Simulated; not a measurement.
Single-point calculation, with input and output: CH₆Se

CH₆Se, computed with RKS PBE0-D4/def2-TZVPPD.

The geometry is a complex of two molecules. The geometry comes from this level: PBE0-D4/def2-TZVP.

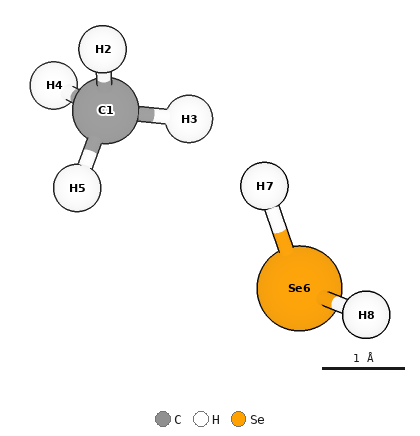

Fig. 1: The input geometry (ball-and-stick view, seen at a tilt; atoms are numbered from 1 in the order of the input). Bond lengths as drawn: C–H 1.09 Å and H–Se 1.47 Å.

## The input
```yaml
crystal:
  periodic: [false, false, false]
  atoms:
    - {symbol: C, position_ang: [0.052475, 0.096859, -1.509406]}
    - {symbol: H, position_ang: [0.951564, -0.509077, -1.397705]}
    - {symbol: H, position_ang: [-0.804416, -0.444470, -1.108475]}
    - {symbol: H, position_ang: [-0.113900, 0.304424, -2.565971]}
    - {symbol: H, position_ang: [0.177025, 1.036834, -0.971866]}
    - {symbol: Se, position_ang: [-0.584565, 0.196011, 2.213945]}
    - {symbol: H, position_ang: [0.583379, -0.548263, 1.732325]}
    - {symbol: H, position_ang: [-0.261562, -0.132317, 3.607053]}
basis:
  gaussian: {orbitals: "def2-TZVPPD.json"}
hamiltonian: {xc: pbe0, dispersion: d4}
output: {orbitals: {seedname: orbitals}}
```

Hardware: 4 threads of Arm Neoverse V1, 23 GiB of memory available, shared host.

Launch command:
```bash
dft run in.yaml --threads 4 --pin off --events-out ev --progress --plain --max-ram 9574MiB
```

## Log
```
Functional definition: PBE0
  name "PBE0"
  cite "Adamo & Barone, J. Chem. Phys. 110, 6158 (1999) doi:10.1063/1.478522"
  cite "Perdew, Burke & Ernzerhof, Phys. Rev. Lett. 77, 3865 (1996) doi:10.1103/PhysRevLett.77.3865"
  parent pbe
  parameter a = 0.25
  parameter kappa = 0.804
  parameter beta = 0.06672455060314922
  exchange = (1 - a)*pbe_x(kappa = kappa, mu = beta*pi^2/3) + a*exact_x
  correlation = pbe_c(beta = beta)
981 factors; their error is unknown
mean field evaluation 1: about -66470.8156 eV, gradient 4.6e1 eV
mean field evaluation 2: about -66470.2118 eV, gradient 4.5e1 eV
mean field evaluation 4: about -66475.4890 eV, gradient 4.9e-1 eV
mean field evaluation 8: about -66475.7700 eV, gradient 4.8e-1 eV
mean field evaluation 16: about -66475.7702 eV, gradient 6.3e-6 eV
mean field -66475.77015941 eV, -2442.9394944631 hartree, gradient 6.3e-6 eV, S^2 0.000000; 0 other end points of the search recorded, 0 dependent functions left out
reference -66475.77019947 eV, -2442.9394959352 hartree; 23, 23 occupied and 173, 173 virtual orbitals, 981 factors
Total energy: -66475.83445663 eV, -2442.9418573420 hartree
```

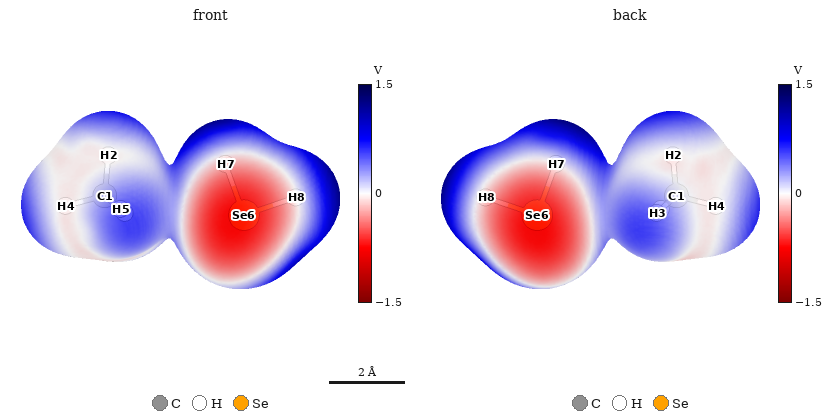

Fig. 2: The electrostatic potential painted on the density surface at 0.002 e/bohr³, seen face on and from behind; the colour scale runs from red (negative) to blue (positive).

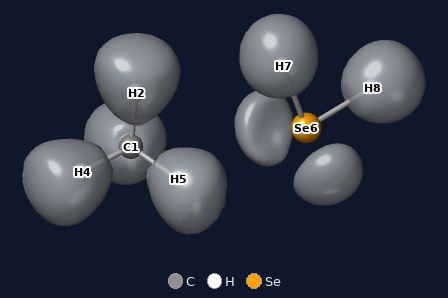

Fig. 3: Isosurface of the ELF at 0.9 (grey), seen at a tilt. Core shells and regions of very low density are left out. Along the contacts the grid gives the following. C–H (1.09 Å): the ELF climbs to about 1 towards the hydrogen, as it does in any bond to H; a covalent bond by its length.

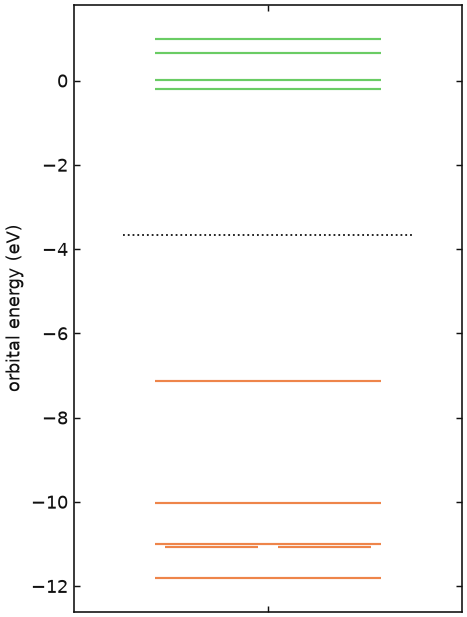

Fig. 4: Orbital energies near the frontier; the dotted line parts filled from empty levels, and levels within 0.02 eV of each other stand side by side. Highest filled −7.12 eV, lowest empty −0.21 eV, 6.91 eV apart.

## Summary

| quantity | value |
| --- | --- |
| outcome | converged |
| total energy | −66475.8345 eV |
| mean-field energy | −66475.7702 eV |
| dispersion energy | −0.0643 eV |
| SCF solution under orbital rotations | stable |
| HOMO | −7.12 eV |
| LUMO | −0.21 eV |
| wall time | 1.5 s (CPU time 5.5 s) |
| peak memory | 0.37 GiB |
